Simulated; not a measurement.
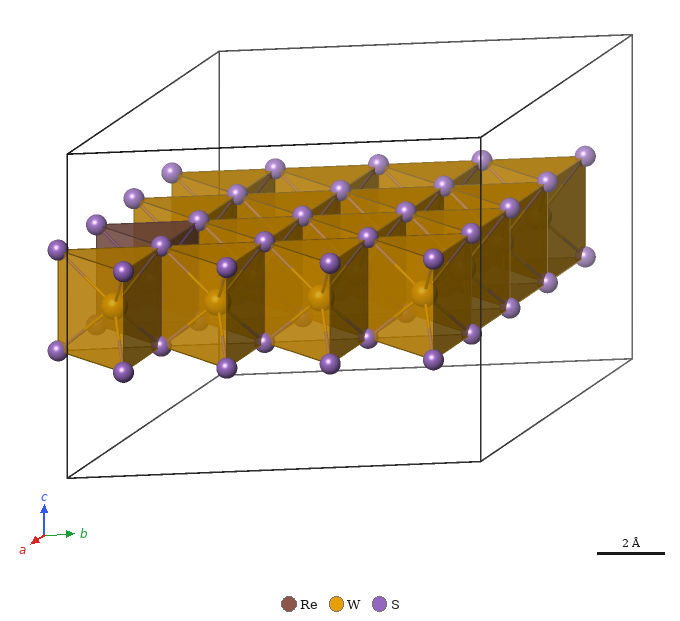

Fig. 1: The starting structure (polyhedral view of the cell of the calculation, with the vacuum cut short, seen slightly off an axis; polyhedra are completed across the faces of the cell). An atom can appear more than once, as a periodic image.

# ReW$_{15}$S$_{32}$ (charge +1): geometry relaxation (part 1 of 4)

ReW$_{15}$S$_{32}$ (defect cell, 48 atoms in the cell, total charge +1), computed with DFT PBE+D3(BJ), scalar-relativistic, plane waves, PAW, spin-polarised.

The structure derives from a Materials Project entry. It belongs to a series of runs on one base structure; here: Re on a W site (c), charge +1, atoms relaxed at the host's cell, started again with a moment of 2 μB.

Output
```
Engine: dft, x86_64-unknown-linux-gnu
Pseudopotentials: kind: paw
Pseudopotential: Re, paw, valence charge 15, recommended cutoff 420 eV (normal), Re.paw
Pseudopotential: W, paw, valence charge 14, recommended cutoff 420 eV (normal), W.paw
Pseudopotential: S, paw, valence charge 6, recommended cutoff 420 eV (normal), S.paw
Functional definition: PBE
  parameter kappa = 0.804
  parameter beta = 0.06672455060314922
  exchange = pbe_x(kappa = kappa, mu = beta*pi^2/3)
  correlation = pbe_c(beta = beta)
Crystal: 48 atoms, lattice volume = 2343.401 Å³
Basis set: ecut = 420 eV, 45813 PW (Γ), exchange–correlation on 180×180×240 points (8 copies of the dense FFT grid, shifted against one another)
Bands: 257, of which v1, the nominal top of the filled ones, is band 208 counted from 1 (207 counted from 0)
Symmetry: 12 space group operations
Space group: P-6m2 (ITA 187), of the structure as read, at distance tolerance 1.3e-4 Å
Magnetic group: BNS 187.209 (UNI 1439), of the structure as read, at distance tolerance 1.3e-4 Å
k-points: 4 of 8
Non-local potential: Re, projectors of the file, l = 0: 3, l = 1: 2, l = 2: 2, l = 3: 1
Non-local potential: W, projectors of the file, l = 0: 3, l = 1: 2, l = 2: 2, l = 3: 1
Non-local potential: S, projectors of the file, l = 0: 2, l = 1: 2, l = 2: 2
PAW form: soft (Blöchl's): semilocal exchange-correlation on the pseudo side does not see the compensation charge
PAW one-centre angular grid: Re, 590 points (default); XC on 64 Gauss nodes
PAW one-centre angular grid: W, 590 points (default); XC on 64 Gauss nodes
PAW one-centre angular grid: S, 110 points (default); XC on 64 Gauss nodes
Initial density: superposition of atomic densities (neutral atoms scaled as one to the charged cell's electrons: chi_scale 0, normalization atom)
Starting moments: Σ|m| = 2 μB on 1 of 48 sites
Initial wavefunctions: pseudopotential atomic-orbital guess
Functional: x = pbe(κ = 0.804, μ = 0.2195149727645171), c = pbe(β = 0.06672455060314922)
SCF iter   1: F=—  HF=-195567.504815 eV  |F-HF|=—  |Δ(HF+E_count)|=         —  Δρ=1.44e-2 (↑1.44e-2 ↓1.35e-2)  dr2=2.49e1  dr2_m=2.70e-1  M=0.000 μB ∫|m|=1.740 μB  β_m=0.30  ethr=3.10e-3  ⟨swp⟩=8.4  Hψ=10674  notcnv=0  defer=46
Mixer restart at iter 1: flushing history
preconditioner: auto → Resta (q_TF=auto, 2.045 Å⁻¹)  ε∞=3.3  [insulator: Δε(μ)=1.555 eV  Ē_g=8.575 eV  σ=0.010 eV  W_gap=1.00  n_scr=316 (ndim 8)  ℏωp=13.0 eV  f_vac=0.598  D(μ)=0.00/eV (n_scr^D=0)  ε∞_Penn≈3.3  vacuum switching on, ρ_ref=5.3e-3 e/Å³]
spin=Collinear: Resta preconditioning applied to the charge; magnetization (m = ρ↑ − ρ↓) channel mixes plain (no charge-response kernel on spin).
SCF iter   2: F=—  HF=-195562.992972 eV  |F-HF|=—  |Δ(HF+E_count)|=    4.51e0  Δρ=9.66e-3 (↑9.66e-3 ↓9.09e-3)  dr2=1.02e1  dr2_m=1.66e-1  M=0.000 μB ∫|m|=1.542 μB  β_m=0.55  ethr=3.10e-3  ⟨swp⟩=2.9  Hψ=3413  notcnv=0  defer=338
SCF iter   3: F=—  HF=-195560.815679 eV  |F-HF|=—  |Δ(HF+E_count)|=    2.18e0  Δρ=3.19e-3 (↑2.91e-3 ↓3.19e-3)  dr2=1.80e0  dr2_m=3.72e-2  M=0.000 μB ∫|m|=0.965 μB  β_m=0.52  ethr=2.46e-3  ⟨swp⟩=3.0  Hψ=3076  notcnv=0  defer=338
SCF iter   4: F=—  HF=-195560.777611 eV  |F-HF|=—  |Δ(HF+E_count)|=   3.81e-2  Δρ=1.94e-3 (↑1.62e-3 ↓1.94e-3)  dr2=4.31e-1  dr2_m=2.41e-2  M=0.000 μB ∫|m|=0.811 μB  β_m=0.58  ethr=4.33e-4  ⟨swp⟩=3.1  Hψ=3066  notcnv=0  defer=336
SCF iter   5: F=—  HF=-195560.881271 eV  |F-HF|=—  |Δ(HF+E_count)|=   1.04e-1  Δρ=1.05e-3 (↑8.46e-4 ↓1.05e-3)  dr2=1.14e-1  dr2_m=9.82e-3  M=0.000 μB ∫|m|=0.554 μB  β_m=0.55  ethr=1.04e-4  ⟨swp⟩=3.5  Hψ=3586  notcnv=0  defer=336
SCF iter   6: F=—  HF=-195560.923625 eV  |F-HF|=—  |Δ(HF+E_count)|=         —  Δρ=8.96e-4 (↑7.37e-4 ↓8.96e-4)  dr2=9.25e-3  dr2_m=1.33e-2  M=0.000 μB ∫|m|=0.229 μB  β_m=0.55  ethr=2.74e-5  ⟨swp⟩=3.0  Hψ=3352  notcnv=0  defer=336
SCF iter   7: F=—  HF=-195560.924561 eV  |F-HF|=—  |Δ(HF+E_count)|=   9.35e-4  Δρ=4.04e-4 (↑3.84e-4 ↓4.04e-4)  dr2=2.07e-3  dr2_m=2.86e-3  M=0.000 μB ∫|m|=0.131 μB  β_m=0.72  ethr=2.22e-6  ⟨swp⟩=3.1  Hψ=4273  notcnv=0  defer=336
SCF iter   8: F=—  HF=-195560.925726 eV  |F-HF|=—  |Δ(HF+E_count)|=   1.17e-3  Δρ=1.49e-4 (↑1.43e-4 ↓1.49e-4)  dr2=2.98e-3  dr2_m=2.70e-4  M=0.000 μB ∫|m|=0.048 μB  β_m=0.62  ethr=4.98e-7  ⟨swp⟩=2.5  Hψ=4072  notcnv=0  defer=336
SCF iter   9: F=—  HF=-195560.925462 eV  |F-HF|=—  |Δ(HF+E_count)|=   2.63e-4  Δρ=7.28e-5 (↑7.28e-5 ↓4.98e-5)  dr2=5.62e-4  dr2_m=5.04e-5  M=0.000 μB ∫|m|=0.027 μB  β_m=0.60  ethr=4.98e-7  ⟨swp⟩=2.8  Hψ=3167  notcnv=0  defer=334
SCF iter  10: F=—  HF=-195560.925516 eV  |F-HF|=—  |Δ(HF+E_count)|=   5.37e-5  Δρ=3.87e-5 (↑3.87e-5 ↓2.01e-5)  dr2=1.21e-4  dr2_m=1.16e-5  M=0.000 μB ∫|m|=0.015 μB  β_m=0.64  ethr=1.35e-7  ⟨swp⟩=2.0  Hψ=3129  notcnv=0  defer=334
SCF iter  11: F=—  HF=-195560.925544 eV  |F-HF|=—  |Δ(HF+E_count)|=   2.80e-5  Δρ=1.81e-5 (↑1.81e-5 ↓1.42e-5)  dr2=2.35e-5  dr2_m=3.36e-6  M=0.000 μB ∫|m|=0.008 μB  β_m=0.66  ethr=2.90e-8  ⟨swp⟩=2.6  Hψ=3471  notcnv=0  defer=334
SCF iter  12: F=—  HF=-195560.925546 eV  |F-HF|=—  |Δ(HF+E_count)|=   1.78e-6  Δρ=7.09e-6 (↑7.09e-6 ↓6.99e-6)  dr2=1.21e-5  dr2_m=1.41e-7  M=0.000 μB ∫|m|=0.002 μB  β_m=0.52  ethr=5.65e-9  ⟨swp⟩=2.8  Hψ=4195  notcnv=0  defer=334
SCF iter  13: F=-195560.925535 eV  HF=-195560.925546 eV  |F-HF|=1.14e-5  |Δ(HF+E_count)|=   1.37e-7  Δρ=6.33e-6 (↑6.33e-6 ↓6.13e-6)  dr2=1.21e-5  dr2_m=3.28e-8  M=0.000 μB ∫|m|=0.001 μB  ethr=2.91e-9  ⟨swp⟩=20.9  Hψ=22307  notcnv=0
WARN: the starting moments were not kept: the SCF closed with an absolute magnetisation of 1.2e-3 μB, where they sum to 2 μB in size (1 site). That is at most 0.1 of that sum. Measured as dr2_m measures the in/out step, that magnetisation stands 1.4e-8 eV from none, at or under the dr2_threshold of 1.6e-5 eV: it is no larger than a step whose dr2_m would equal this threshold. The system may hold no moment; this SCF shows only that its start led to no more than that. To try another start: raise the starting moments (crystal.atoms[].spin, magnetization.per_species, magnetization.initial_magnetization, or on a non-collinear deck that types none of these the spinor_matrix: blocks that start its atoms; where the total moment is fixed, keep their sum and leave initial_magnetization as it is; typed ones take the place of any that the run laid by itself, positive ones on a crystal's lanthanoids without a Hubbard term where scf.initial_density.shell_occupations: [] is typed) or, if the notice of its spin-set hold's release reads "site moments contracting" or "site moments show no strong build", lengthen the hold (scf.mixing.spin_hold: { on: { confirm: 4 } }). Each may lead to a state that holds a moment. A second SCF, from the converged charge density, with the starting moments and any scf.initial_density.shell_occupations laid on it anew, would have followed, and was not run: the deck does not ask for one (magnetization.retry_lost_moments is false, the default). To let it run, set magnetization.retry_lost_moments: true and run the deck again, where that key's refused combinations let it; where memory then withholds it, that run's warning says so.
SCF 1 converged in 13 iterations: F = -195560.925535 eV  dr2 = 1.21e-5
  greatest PAW one-centre occupation: 1.000 electrons in one spin orbital (limit 2), on the Re atom at site 0 (counted from 0), in its partial waves of l = 0
relax step   1: F+E_penalty+E_count = -195560.92553474 eV  Δ(F+E_penalty+E_count) = +0.000e0 eV  max|allowed force component| = 6.191e-3 eV/Å  Δτ_max = 0.0000 Å  (13 SCF iters, dr2 threshold 1.56e-5 eV, accepted)
Initial density: handed on by an earlier stage of this run
Starting moments: Σ|m| = 2 μB on 1 of 48 sites; this step starts from the density that it was given
Initial wavefunctions: those handed on with the density
iter 1 solved again at ethr=5.44e-10 eV; its pass at ethr=3.10e-3 eV (dr2=2.26e-6 eV) is discarded
SCF iter   1: F=—  HF=-195560.925544 eV  |F-HF|=—  |Δ(HF+E_count)|=         —  Δρ=3.54e-6 (↑3.54e-6 ↓2.54e-6)  dr2=2.26e-6  dr2_m=3.29e-8  M=0.000 μB ∫|m|=0.001 μB  β_m=0.65  ethr=5.44e-10  ⟨swp⟩=1.0  Hψ=4800  notcnv=0
preconditioner: auto → Resta (q_TF=auto, 2.045 Å⁻¹)  ε∞=3.4  [insulator: Δε(μ)=1.931 eV  Ē_g=8.342 eV  σ=0.010 eV  W_gap=1.00  n_scr=316 (ndim 8)  ℏωp=13.0 eV  f_vac=0.610  D(μ)=0.00/eV (n_scr^D=0)  ε∞_Penn≈3.4  vacuum switching on, ρ_ref=5.0e-3 e/Å³]
spin=Collinear: Resta preconditioning applied to the charge; magnetization (m = ρ↑ − ρ↓) channel mixes plain (no charge-response kernel on spin).
SCF iter   2: F=—  HF=-195560.925545 eV  |F-HF|=—  |Δ(HF+E_count)|=   7.82e-7  Δρ=3.90e-6 (↑2.95e-6 ↓3.90e-6)  dr2=3.92e-6  dr2_m=1.20e-8  M=0.000 μB ∫|m|=0.001 μB  β_m=0.30  ethr=5.43e-10  ⟨swp⟩=2.0  Hψ=2952  notcnv=0
SCF iter   3: F=—  HF=-195560.925545 eV  |F-HF|=—  |Δ(HF+E_count)|=   5.34e-7  Δρ=1.30e-6 (↑1.25e-6 ↓1.30e-6)  dr2=1.07e-7  dr2_m=1.47e-8  M=0.000 μB ∫|m|=0.001 μB  β_m=0.54  ethr=5.43e-10  ⟨swp⟩=2.0  Hψ=2736  notcnv=0
SCF iter   4: F=—  HF=-195560.925545 eV  |F-HF|=—  |Δ(HF+E_count)|=   3.40e-7  Δρ=7.07e-7 (↑5.32e-7 ↓7.07e-7)  dr2=5.15e-8  dr2_m=3.40e-9  M=0.000 μB ∫|m|=0.000 μB  β_m=0.60  ethr=2.58e-11  ⟨swp⟩=3.0  Hψ=4405  notcnv=0
SCF iter   5: F=-195560.925545 eV  HF=-195560.925545 eV  |F-HF|=2.05e-8  |Δ(HF+E_count)|=   7.66e-8  Δρ=3.56e-7 (↑3.38e-7 ↓3.56e-7)  dr2=2.49e-8  dr2_m=1.07e-10  M=0.000 μB ∫|m|=0.000 μB  ethr=1.24e-11  ⟨swp⟩=9.6  Hψ=16971  notcnv=0
the starting moments were not kept: the SCF closed with an absolute magnetisation of 7.2e-5 μB, where they sum to 2 μB in size (1 site). That is at most 0.1 of that sum. Measured as dr2_m measures the in/out step, that magnetisation stands 5.3e-11 eV from none, at or under the dr2_threshold of 1.0e-7 eV: it is no larger than a step whose dr2_m would equal this threshold.
SCF 2 converged in 5 iterations: F = -195560.925545 eV  dr2 = 2.49e-8
relax step   2: F+E_penalty+E_count = -195560.92554493 eV  Δ(F+E_penalty+E_count) = -1.020e-5 eV  max|allowed force component| = 6.334e-3 eV/Å  Δτ_max = 0.0000 Å  (5 SCF iters, accepted)
```

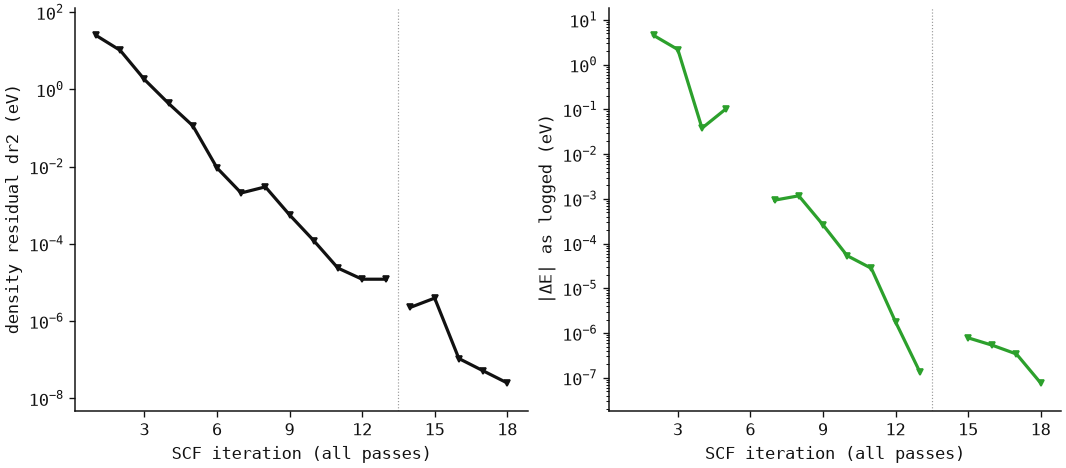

Fig. 2: Convergence of the self-consistent field: density residual dr2 and size of the energy change against the SCF iteration. The dotted lines part the SCF passes of the relaxation: geometry steps, rejected trials and re-solves on a re-selected basis. The passes take 13 and 5 iterations.

```
WARN: The output density's exchange-correlation potential varies sharply where the density is thin. Do not read a vacuum level from v_tot or v_xc, or from such a field of the output density. On a cell that repeats whose density bears no net charge and no dipole along the vacuum's axis use v_es (v_loc + v_h of the components); under efield.dipole_correction with no amplitude use v_es + v_field, which holds any external_charges[].barrier, or the levels of the report's work_function block, which leave it out; under a non-zero efield.amplitude the vacuum is tilted and has no level; on a cell that repeats and bears such a dipole with no correction it is tilted too, and efield.dipole_correction with no amplitude gives each side of its ramp a level where efield: is served; in a cell that repeats whose density bears a net charge (total_charge, or a fill off its count) it is curved and has none; of a slab under crystal.periodic whose density bears no net charge use v_es, which has a level on each side, short of where the two are joined; of another it falls or rises all the way out and has none; of a slab beside external_charges read slab_vacuum_level instead, which it has where they leave it neutral. The grid or the basis barely resolves most such structure, and the values can differ between equally converged runs; as a rule a tighter scf.convergence.dr2_threshold does not remove it. Where the density itself ripples (under the LDA too) a higher basis.ecutwfc lessens it. The files hold the spikes' plane waves up to the density's cutoff. Files: v_tot_of_output_density and the like, and their columns of v_z.tsv (output.write_potential); v_xc_of_output_density and the like, and their columns of v_comp_z.tsv (output.write_potential_components). Measured: with its Gaussian average of σ = 0.25 Å subtracted twice, the exchange-correlation potential is over 0.1 eV at 14 of the grid points where the equally averaged density (valence and model cores) is under 1e-3 e/Å³, and 0.142 eV at the most among them, at an averaged density of 5.2e-9 e/Å³. The input density's (outcome.potential() and, of a run that writes arrays, v_tot and v_xc) is over 0.1 eV, so measured, at 21 points of its own thin density, 0.374 eV at the most. See output.write_potential in the manual, Limitations
SCF converged after 5 iterations
Magnetization: 0.0000 μB (208.0000 up, 208.0000 down)
Absolute magnetization: 0.0001 μB (∫|ρ↑−ρ↓|, with the PAW one-centre terms)
Spin contamination: 0.0000 ħ² per cell (⟨S²⟩ above its minimum at these occupations)
Per-site moments (μB) at R_I (Å): [(3.899794724076314e-6, 0.9863152126786394), (-2.8551361346086423e-6, 0.9931993647080728), (1.6016220147911195e-6, 0.9942444077689844), (-2.855136134613181e-6, 0.993199364708073), (-2.855136134570842e-6, 0.9931993647080722), (8.866363745942375e-7, 0.994521108678984), (8.866363745535079e-7, 0.9945211086789842), (-2.8551361345598896e-6, 0.9931993647080722), (1.601622014881242e-6, 0.9942444077689846), (8.866363745203526e-7, 0.9945211086789839), (1.6016220148828386e-6, 0.9942444077689852), (1.0176981436720535e-6, 0.9948171636858648), (-2.8551361344883962e-6, 0.9931993647080716), (-2.8551361344646357e-6, 0.9931993647080727), (1.0176981437710947e-6, 0.9948171636858655), (1.017698143657551e-6, 0.9948171636858651), (4.10946309731388e-7, 0.9863152126786398), (4.109463097369468e-7, 0.9863152126786403), (6.997270044648716e-8, 0.994521108678984), (6.997270041958736e-8, 0.9945211086789842), (5.669747983032474e-7, 0.9949691576405528), (6.997270037963555e-8, 0.9945211086789845), (-1.600726550474314e-7, 0.9948464591904527), (6.997270041549725e-8, 0.9945211086789845), (-4.152060873545775e-7, 0.9942444077689846), (6.997270040628659e-8, 0.9945211086789845), (6.997270039431595e-8, 0.9945211086789839), (-4.1520608737413574e-7, 0.9942444077689852), (5.669747982823696e-7, 0.9949691576405538), (4.109463096800351e-7, 0.98631521267864), (5.669747982773868e-7, 0.9949691576405528), (-4.1520608736369505e-7, 0.9942444077689844), (4.1094630972376855e-7, 0.9863152126786394), (4.10946309749563e-7, 0.9863152126786398), (6.997270043949203e-8, 0.9945211086789848), (6.997270044742028e-8, 0.994521108678985), (5.669747982778935e-7, 0.994969157640553), (6.997270039626092e-8, 0.9945211086789851), (-1.6007265504532246e-7, 0.9948464591904526), (6.997270042032059e-8, 0.9945211086789851), (-4.1520608740167336e-7, 0.9942444077689848), (6.997270034181353e-8, 0.994521108678985), (6.997270035060928e-8, 0.9945211086789846), (-4.1520608743629054e-7, 0.9942444077689854), (5.669747983014255e-7, 0.9949691576405538), (4.1094630970432453e-7, 0.9863152126786395), (5.669747982782063e-7, 0.994969157640553), (-4.15206087335607e-7, 0.9942444077689846)]
Free energy (F): -195560.925545 eV
Harris-Foulkes:  -195560.925545 eV  (|F-HF|=2.05e-8)
Internal energy: -195560.925545 eV  (E = F + TS)
E sigma→0 (E₀):  -195560.925545 eV
Fermi energy:    0.633052 eV
--- Per-component energies (eV) ---
  E_band       = -7720.167749
  E_kinetic    = 10733.276504
  E_local      = -201025.188489  (includes V_loc(G=0)·N_el)
  E_nonlocal   = 964.835409
  E_hartree    = 95237.635315
  E_xc         = -7519.881343
  E_vxc        = -6690.184608  (∫ρ·V_xc dr)
  E_paw        = -156305.334575  (= ΣΔE_a)
  E_vpaw       = -2178.190238  (= ΣTr[D̂ρ^β])
  E_aug_tail   = -0.000996  (compensation charges beyond the density's cutoff)
  E_ewald      = 62368.607184
  E_disp       = -14.874554  (pairwise vdW)
  E_smearing   = -0.000000  (= −TS)
  E_closure    = -0.000000  (closes the sum)
  E_deformation_potential = 6.475347  (in the stress; not in F)
  Σ components = -195560.925545   (vs F -195560.925545, Δ=0.00e0)
--- Forces (eV/Å), atoms counted from 1 ---
  atom   1  Re    -0.00000000     0.00000000     0.00000000
  atom   2  W     -0.00065894     0.00633427     0.00000000
  atom   3  W     -0.00400855    -0.00231434     0.00000000
  atom   4  W      0.00515617    -0.00373779     0.00000000
  atom   5  W      0.00065894     0.00633427     0.00000000
  atom   6  W     -0.00000000     0.00171349     0.00000000
  atom   7  W      0.00148392    -0.00085674     0.00000000
  atom   8  W      0.00581510    -0.00259648     0.00000000
  atom   9  W      0.00400855    -0.00231434     0.00000000
  atom  10  W     -0.00148392    -0.00085674     0.00000000
  atom  11  W      0.00000000     0.00462868     0.00000000
  atom  12  W     -0.00182828    -0.00105556     0.00000000
  atom  13  W     -0.00515617    -0.00373779     0.00000000
  atom  14  W     -0.00581510    -0.00259648     0.00000000
  atom  15  W      0.00182828    -0.00105556     0.00000000
  atom  16  W      0.00000000     0.00211112     0.00000000
  atom  17  S      0.00122137    -0.00070516     0.00048430
  atom  18  S     -0.00000000     0.00141031     0.00048430
  atom  19  S     -0.00014214    -0.00163506     0.00028686
  atom  20  S     -0.00148707     0.00069443     0.00028686
  atom  21  S      0.00101393     0.00058539     0.00210818
  atom  22  S      0.00014214    -0.00163506     0.00028686
  atom  23  S      0.00000000     0.00000000    -0.00151332
  atom  24  S     -0.00134493     0.00094063     0.00028686
  atom  25  S     -0.00218951     0.00126411    -0.00100105
  atom  26  S      0.00148707     0.00069443     0.00028686
  atom  27  S      0.00134493     0.00094063     0.00028686
  atom  28  S      0.00000000    -0.00252822    -0.00100105
  atom  29  S     -0.00000000    -0.00117078     0.00210818
  atom  30  S     -0.00122137    -0.00070516     0.00048430
  atom  31  S     -0.00101393     0.00058539     0.00210818
  atom  32  S      0.00218951     0.00126411    -0.00100105
  atom  33  S      0.00122137    -0.00070516    -0.00048430
  atom  34  S     -0.00000000     0.00141031    -0.00048430
  atom  35  S     -0.00014214    -0.00163506    -0.00028686
  atom  36  S     -0.00148707     0.00069443    -0.00028686
  atom  37  S      0.00101393     0.00058539    -0.00210818
  atom  38  S      0.00014214    -0.00163506    -0.00028686
  atom  39  S      0.00000000     0.00000000     0.00151332
  atom  40  S     -0.00134493     0.00094063    -0.00028686
  atom  41  S     -0.00218951     0.00126411     0.00100105
  atom  42  S      0.00148707     0.00069443    -0.00028686
  atom  43  S      0.00134493     0.00094063    -0.00028686
  atom  44  S      0.00000000    -0.00252822     0.00100105
  atom  45  S     -0.00000000    -0.00117078    -0.00210818
  atom  46  S     -0.00122137    -0.00070516    -0.00048430
  atom  47  S     -0.00101393     0.00058539    -0.00210818
  atom  48  S      0.00218951     0.00126411     0.00100105
  max |Σ_I F_I| component: 4.68e-17 eV/Å
```

Time and hardware: the PBE+D3(BJ) relaxation behind this (48 atoms in its input) took 3.7 min of wall time on 4 threads of Intel Xeon Platinum 8488C (Sapphire Rapids), with a peak memory of 8.2 GiB. The command was `dft run input.yaml --threads 4 --pin off --max-ram 10240MiB --backend cpu --events-out ev --progress --plain --runs-dir out`. The machine was shared with other jobs. The program was a development build.
